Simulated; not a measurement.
# Simulated XPS, UPS and emission spectra of LaVSe2O, part 2 of 4

What would valence photoemission of LaVSe2O look like, and what sets its shape?

DFT, PBEsol, plane-wave PAW, default files, scalar-relativistic.

So far: The starting structure; The base run.

**2. The base run (continued)**

Maxima picked by a test of local sharpness, so broad peaks and shoulders can be missing; peaks within 0.45 eV of a curve's cut are left out. Valence peaks, by row:

```
photon energy (eV)  binding energy (eV)  height (% of the maximum within 13 eV)  main shell  its share (%)
              21.2                 4.55                                     100        O 2p          50.84
              21.2                 3.05                                   78.46       Se 4p          57.04
              21.2                 2.55                                   78.11       Se 4p          61.64
              21.2                  0.1                                   59.37        V 3d          74.16
               150                19.25                                    14.6        O 2s          82.48
               150                16.05                                   15.86       La 5p          68.34
               150                12.75                                   13.19       Se 4s          72.78
               150                  4.5                                   61.61        O 2p          56.04
               150                 3.05                                   47.75        V 3d          45.43
               150                  0.1                                     100        V 3d           89.8
              1487                 19.2                                   41.72        O 2s          48.67
              1487                 16.1                                   147.3       La 5p          92.14
              1487                12.75                                   83.04       Se 4s          83.49
              1487                  4.3                                   76.15       Se 4p          64.93
              1487                    3                                   94.55       Se 4p          81.14
              1487                  2.5                                     100       Se 4p          82.62
              1487                  0.5                                   28.89       Se 4p          51.44
              1487                 0.15                                   37.12        V 3d          41.44
              2150                 19.2                                   43.99       La 5p          50.78
              2150                 16.1                                   177.8       La 5p          93.19
              2150                12.75                                     100       Se 4s          84.61
              2150                 4.25                                   74.17       Se 4p          69.83
              2150                    3                                   94.23       Se 4p          84.04
              2150                  2.5                                   99.92       Se 4p          85.34
              2150                  0.5                                   25.15       Se 4p          60.98
              2150                 0.15                                    30.3       Se 4p          49.15
              5415                19.15                                   32.48       La 5p          65.48
              5415                16.15                                   166.2       La 5p          94.57
              5415                12.75                                     100       Se 4s          87.36
              5415                  4.2                                   41.03       Se 4p          74.05
              5415                    3                                   53.25       Se 4p          86.17
              5415                  2.5                                   56.29       Se 4p          87.79
              5415                 0.15                                   13.15       Se 4p          65.61
```

The intensity has structure finer than the step of the table below, so its rows give means over 2 eV, whole bins alone (the curve runs from -21.0 to 1.38 eV). Peaks (eV: height): Se K-beta valence -2.8: 100.0; Se K-beta valence, E along x -2.7: 99.3; Se K-beta valence, E along y -3.1: 102; Se K-beta valence, E along z -2.6: 100.0; Se L3-N1 -12.7: 99.9.

Shapes are the site's partial DOS without matrix elements, which overweights lines from ligand s bands. Intensity against emission energy less the core level's binding energy, zero at the Fermi level; means over each step; 7 of 10 lines; values in % of the unpolarised maximum:

```csv
emission energy less the core level's binding energy (eV),Se K-beta valence,"Se K-beta valence, E along x","Se K-beta valence, E along y","Se K-beta valence, E along z",Se L3-N1,V L-alpha,O K
-20,1.24,1.29,1.18,1.24,2.58,0.434,0.231
-18,1.79,1.91,1.69,1.76,5.34,0.356,0.612
-16,2.57,2.74,2.43,2.52,13.8,0.479,2.02
-14,3.05,3.18,2.95,3.02,51.8,0.926,0.752
-12,4.05,4.14,3.99,4.00,72.9,1.52,0.529
-10,6.26,6.05,6.37,6.35,16.4,0.482,0.744
-8,13.2,12.3,13.6,13.7,5.58,0.786,2.08
-6,39.1,36.2,40.8,40.4,3.92,6.77,29.3
-4,84.2,81.2,89.6,81.9,4.27,24.2,65.8
-2,86.5,88.2,82.8,88.3,2.87,25.6,16.3
0,35.8,39.7,31.7,35.4,1.40,44.9,2.94
```

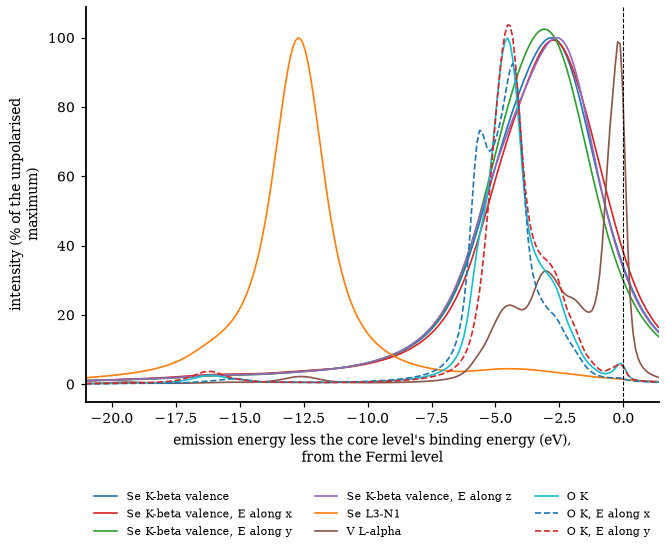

Intensity against emission energy less the core level's binding energy.

Window up to 2.6 eV. Shell moments, by row:

```csv
element,shell,occupied states an atom,centre of occupied part (eV),rms width of occupied part (eV),centre up to the window's top (eV),rms width up to the window's top (eV)
La,6s,0.4209,-9.551,6.167,-7.992,6.936
La,5p,5.567,-16.2,0.9685,-16.2,0.9685
La,6p,0.3934,-7.891,4.536,-7.66,4.714
La,5d,1.758,-6.066,5.001,-2.963,5.541
La,4f,0.2988,-3.732,3.668,2.213,1.198
Se,4s,1.763,-12.47,1.955,-11.92,3.37
Se,4p,4.566,-3.251,1.932,-2.857,2.29
V,4s,0.4803,-8.755,5.547,-7.542,6.206
V,4p*,0.2127,-3.763,3.719,-0.6427,3.715
V,3d,3.675,-2.376,2.905,-0.2318,2.722
O,2s,1.707,-18.11,2.466,-17.84,3.376
O,2p,4.822,-4.609,2.232,-4.354,2.504
```

The spectra weight each projected shell by its atomic cross section (Dirac–Hartree–Slater) and angular factor, for unpolarised light with the analyser at 54.7° from the beam. Broadening, on top of any smearing of the DOS itself: a Gaussian of 0.15 eV and a Lorentzian of 0.1 eV plus 0.08 times the binding energy (full widths), Fermi edge at 300 K. Curves are cut 10 eV under the photon energy, above any shell that the free atom's threshold puts out of reach, or at the lower edge of the window: 11.2 eV at 21.2 eV, 21.1 eV at 150 eV, 21.1 eV at 1486.7 eV, 21.1 eV at 2150 eV and 21.1 eV at 5414.7 eV. A star in tables and legends marks shells that hold the states left over by the projection (0.5 % of the filled ones), a stand-in for orbitals that the files don't project on. Dipole terms alone, which is rough above 3 keV; no background, satellites or final-state effects.

Share of each shell in the spectrum's area (%), by photon energy:

```
shell  21.2 eV  150 eV  1486.7 eV  2150 eV  5414.7 eV
La 5p      0.0     8.2       37.7     41.7       49.5
La 5d     11.3     0.7        5.0      4.4        2.4
La 4f      0.2     7.7        1.2      0.6        0.1
Se 4s      0.0     6.3       16.7     18.4       23.8
Se 4p     42.5     8.7       27.9     26.1       19.0
 V 3d     16.4    35.5        2.3      1.2        0.2
 O 2s      0.0    11.1        6.9      5.7        3.5
 O 2p     29.5    21.2        1.3      0.8        0.2
```

At this lattice the functional leaves a pressure of -3.6 GPa, which narrows the bands against the functional's own equilibrium. At the Fermi level the DOS is 10.87 states/eV a cell, and on the broadened curves V 3d holds 76 % of the total there.

**3. With spin–orbit coupling**

This step: DFT, PBEsol, plane-wave PAW, default files, with spin-orbit coupling.

Spin–orbit coupling splits and shifts levels of heavy atoms, so the bands are solved again with spinors.

Contents of input.yaml:

```yaml
crystal:
  lattice:
    - [5.85595, -1.94285, 0.0]
    - [5.85595, 1.94285, 0.0]
    - [-0.0282260876, 0.0, 8.4362527806]
  atoms:
    - { symbol: La, position: [0.76968, 0.76968, 0.80207] }
    - { symbol: La, position: [0.23032, 0.23032, 0.19793] }
    - { symbol: Se, position: [0.35932, 0.35932, 0.53517] }
    - { symbol: Se, position: [0.64068, 0.64068, 0.46483] }
    - { symbol: Se, position: [0.04693, 0.04693, 0.80056] }
    - { symbol: Se, position: [0.95307, 0.95307, 0.19944] }
    - { symbol: V, position: [0.0, 0.0, 0.5], spin: 2.0, spin_axis: [0, 0, 1] }
    - { symbol: V, position: [0.5, 0.5, 0.0], spin: 2.0, spin_axis: [0, 0, 1] }
    - { symbol: O, position: [0.3371, 0.3371, 0.9418] }
    - { symbol: O, position: [0.6629, 0.6629, 0.0582] }
magnetization:
  noncollinear: true
  spin_orbit: true
kpoints:
  mp_grid: { grid: [6, 6, 4] }
  band_path:
    path:
      - [[0.0, 0.0, 0.0], [-0.277519, 0.277519, 0.0]]
      - [[-0.722481, -0.277519, 0.0], [-0.5, -0.5, 0.0], [0.0, 0.0, 0.0], [-0.5, -0.5, 0.5], [-0.722609, -0.277391, 0.5]]
      - [[-0.277391, 0.277391, 0.5], [0.0, 0.0, 0.5], [0.0, 0.0, 0.0]]
      - [[-0.5, 0.0, 0.5], [0.0, 0.0, 0.0], [-0.5, 0.0, 0.0]]
    npoints: 10
scf:
  occupations: { method: fermi_dirac, width: 0.02 }
  n_extra_bands: 48
hamiltonian:
  xc: pbesol
  pseudopotentials: { kind: paw_fr }
output:
  forces: true
  stress: true
  dos:
    projected: true
    de: 0.05
    e_range: [-30, 12]
    nscf_kmesh: { grid: [12, 12, 6] }
    method: { smearing: { sigma: 0.08, scheme: gaussian } }
  fatbands: true
```

Command:

```
dft run input.yaml --threads 4 --pin off --max-ram 8192MiB --backend cpu --events-out ev --progress --plain --runs-dir out
```

Numbers of over 12 decimals in the logs are rounded to 6 here.

Log:

```text
Warning: output.stress: scf.convergence.dr2_threshold = 1e-7 eV (the SCF's general default) is looser than the 1e-9 eV advised for a printed stress (1e-10 eV for each atom of the cell: 10). What an SCF threshold leaves in a stress goes as its square root, and in the free energy as the threshold itself, and one threshold admits the most on a small cell: [figures from the program's tests cut] Set scf.convergence.dr2_threshold to 1e-9 eV or tighter. The threshold is an SCF's pass mark: one that does not reach it within its budget of iterations ends unconverged, or closes short of it on a stop that the run arms, and scf.convergence.dr2_threshold's page says what that costs each kind of run
La: projections on atomic orbitals take those of the free atom [Kr 4d10] 4f0 5s2 5p6 5d1 6s2, of charge +0.00 (hamiltonian.pseudopotentials.projection_atoms); the dataset's partial waves leave at most 8.5e-6 of an orbital's norm unspanned inside its sphere
scf.n_extra_bands = 48 over 124 filled bands (N_el = 124.0): the run solves 172 bands
Engine: dft, aarch64-unknown-linux-gnu
Pseudopotentials: kind: paw_fr
Pseudopotential: La, paw_fr, valence charge 11, recommended cutoff 420 eV (normal), La.paw#standard-fr
Pseudopotential: Se, paw_fr, valence charge 16, recommended cutoff 420 eV (normal), Se.paw#standard-fr
Pseudopotential: V, paw_fr, valence charge 13, recommended cutoff 420 eV (normal), V.paw#standard-fr
Pseudopotential: O, paw_fr, valence charge 6, recommended cutoff 420 eV (normal), O.paw#standard-fr
Functional definition: PBEsol
  exchange = pbesol_x
  correlation = pbesol_c
Crystal: 10 atoms, lattice volume = 191.962 Å³
Basis set: ecut = 420 eV, 3781 PW (Γ), exchange–correlation on 90×90×120 points (8 copies of the dense FFT grid, shifted against one another)
Bands: 172, of which v1, the nominal top of the filled ones, is band 124 counted from 1 (123 counted from 0)
Symmetry: 2 space group operations + 2 with time reversal
Magnetic group: BNS 12.62 (UNI 69), of the structure as read, at distance tolerance 5.8e-5 Å
k-points: 47 of 144 (time reversal used)
Projection manifold: j_resolved (fully-relativistic pseudo-atomic orbitals)
Non-local potential: La, projectors of the file, l = 0: 3, l = 1: 4, l = 2: 4, l = 3: 6
Non-local potential: Se, projectors of the file, l = 0: 2, l = 1: 4, l = 2: 6, l = 3: 2
Non-local potential: V, projectors of the file, l = 0: 3, l = 1: 4, l = 2: 6, l = 3: 2
Non-local potential: O, projectors of the file, l = 0: 2, l = 1: 4, l = 2: 2
PAW form: soft (Blöchl's): semilocal exchange-correlation on the pseudo side does not see the compensation charge
PAW frozen core: La, regenerated for the run's functional, and the local potential with it (the file was generated under x = pbe(κ = 0.804, μ = 0.219515), c = pbe(β = 0.066725))
[...]
spin-set hold released at iteration 13 (site moments contracting): the magnetisation degrees of freedom join the quasi-Newton model from the next iteration; the mixer history was flushed
[...]
SCF iter  34: F=-40936.901705 eV  HF=-40936.901750 eV  |F-HF|=4.40e-5  |Δ(HF+E_count)|=   3.61e-6  Δρ=1.09e-4  dr2=4.73e-5  dr2_m=5.22e-6  ethr=1.26e-9  |M|=4.05e0 ∫|m|=4.63e0 μB  |m|>n=0.0e0 m-floor=0.0e0 τ_xc=3.7e-3 mc-row=0.0e0  β_m=1.00  ⟨swp⟩=4.9  Hψ=23898  notcnv=0  defer=1826  recentre
SCF iter  35: F=-40936.901738 eV  HF=-40936.901751 eV  |F-HF|=1.28e-5  |Δ(HF+E_count)|=   1.03e-6  Δρ=7.08e-5  dr2=1.38e-5  dr2_m=1.71e-6  ethr=1.26e-9  |M|=4.05e0 ∫|m|=4.63e0 μB  |m|>n=0.0e0 m-floor=0.0e0 τ_xc=3.8e-3 mc-row=0.0e0  β_m=1.00  ⟨swp⟩=4.6  Hψ=19612  notcnv=0  defer=1826  recentre
SCF iter  36: F=-40936.901681 eV  HF=-40936.901753 eV  |F-HF|=7.28e-5  |Δ(HF+E_count)|=   2.88e-6  Δρ=1.41e-4  dr2=7.70e-5  dr2_m=7.28e-6  ethr=1.26e-9  |M|=4.05e0 ∫|m|=4.63e0 μB  |m|>n=0.0e0 m-floor=0.0e0 τ_xc=3.8e-3 mc-row=0.0e0  β_m=0.21  ⟨swp⟩=3.0  Hψ=12609  notcnv=0  defer=1826  recentre
SCF iter  37: F=-40936.901742 eV  HF=-40936.901749 eV  |F-HF|=6.84e-6  |Δ(HF+E_count)|=   4.85e-6  Δρ=4.76e-5  dr2=7.66e-6  dr2_m=1.72e-6  ethr=1.26e-9  |M|=4.05e0 ∫|m|=4.63e0 μB  |m|>n=0.0e0 m-floor=0.0e0 τ_xc=3.8e-3 mc-row=0.0e0  β_m=0.15  ⟨swp⟩=4.3  Hψ=14644  notcnv=0  defer=1826
SCF iter  38: F=-40936.901749 eV  HF=-40936.901751 eV  |F-HF|=1.03e-6  |Δ(HF+E_count)|=   1.95e-6  Δρ=3.96e-5  dr2=1.40e-6  dr2_m=8.45e-7  ethr=1.26e-9  |M|=4.05e0 ∫|m|=4.63e0 μB  |m|>n=0.0e0 m-floor=0.0e0 τ_xc=3.8e-3 mc-row=0.0e0  β_m=0.07  ⟨swp⟩=3.3  Hψ=15425  notcnv=0  defer=1826
SCF iter  39: F=-40936.901752 eV  HF=-40936.901752 eV  |F-HF|=1.33e-7  |Δ(HF+E_count)|=   1.42e-6  Δρ=3.33e-5  dr2=7.12e-8  dr2_m=5.11e-7  ethr=8.06e-11  |M|=4.05e0 ∫|m|=4.63e0 μB  |m|>n=0.0e0 m-floor=0.0e0 τ_xc=3.8e-3 mc-row=0.0e0  β_m=0.14  ⟨swp⟩=10.2  Hψ=55396  notcnv=0
SCF iter  40: F=-40936.901755 eV  HF=-40936.901755 eV  |F-HF|=5.20e-8  |Δ(HF+E_count)|=   3.12e-6  Δρ=1.68e-5  dr2=2.38e-8  dr2_m=1.41e-7  ethr=5.74e-11  |M|=4.05e0 ∫|m|=4.63e0 μB  |m|>n=0.0e0 m-floor=0.0e0 τ_xc=3.8e-3 mc-row=0.0e0  β_m=0.47  ⟨swp⟩=7.4  Hψ=39963  notcnv=0
SCF iter  41: F=-40936.901756 eV  HF=-40936.901756 eV  |F-HF|=5.55e-7  |Δ(HF+E_count)|=   1.04e-6  Δρ=1.28e-5  dr2=6.52e-7  dr2_m=7.20e-8  ethr=1.92e-11  |M|=4.05e0 ∫|m|=4.63e0 μB  |m|>n=0.0e0 m-floor=0.0e0 τ_xc=3.8e-3 mc-row=0.0e0  β_m=0.71  ⟨swp⟩=7.0  Hψ=33757  notcnv=0
SCF iter  42: F=-40936.901756 eV  HF=-40936.901756 eV  |F-HF|=1.16e-7  |Δ(HF+E_count)|=   8.68e-8  Δρ=6.22e-6  dr2=1.37e-7  dr2_m=1.60e-8  ethr=1.92e-11  |M|=4.05e0 ∫|m|=4.63e0 μB  |m|>n=0.0e0 m-floor=0.0e0 τ_xc=3.8e-3 mc-row=0.0e0  β_m=0.86  ⟨swp⟩=4.0  Hψ=18520  notcnv=0
SCF iter  43: F=-40936.901756 eV  HF=-40936.901756 eV  |F-HF|=5.14e-9  |Δ(HF+E_count)|=   1.60e-8  Δρ=2.10e-6  dr2=6.87e-9  dr2_m=7.93e-10  ethr=1.92e-11  |M|=4.05e0 ∫|m|=4.63e0 μB  |m|>n=0.0e0 m-floor=0.0e0 τ_xc=3.8e-3 mc-row=0.0e0  ⟨swp⟩=6.9  Hψ=36791  notcnv=0
at 4 of the mixer's solves, the last at iteration 27, it left a direction of its history that read negative out of its fit and stepped the other way along it
SCF 1 converged in 43 iterations: F = -40936.901756 eV  dr2 = 6.87e-9
[...]
NSCF: frozen V_eff on 94 k-points
```

Elapsed: 17 min, on 4 threads of Arm Neoverse V2, shared host; peak memory 4.5 GiB.

The run was cut off at the time limit after its SCF cycle had converged; no result of it is taken.

(Part 2 of 4 ends here.)

[Logs are printed without paths, hosts, clocks, repeated set-up lines and the standing remarks that a program may print on its own settings, such as how far it seeks lower states.]

[Hosts, paths, dates, database ids (printed as entryN), source tags and the programs' standing remarks are cut or masked in the printed files.]

[Maps of the electrostatic potential energy from the program leave out the sawtooth potential of an applied field or a dipole correction, so their vacuum need not be flat; work functions include it.]

[Peak lists hold at most the 14 tallest peaks of each spectrum; further lines can be left out.]
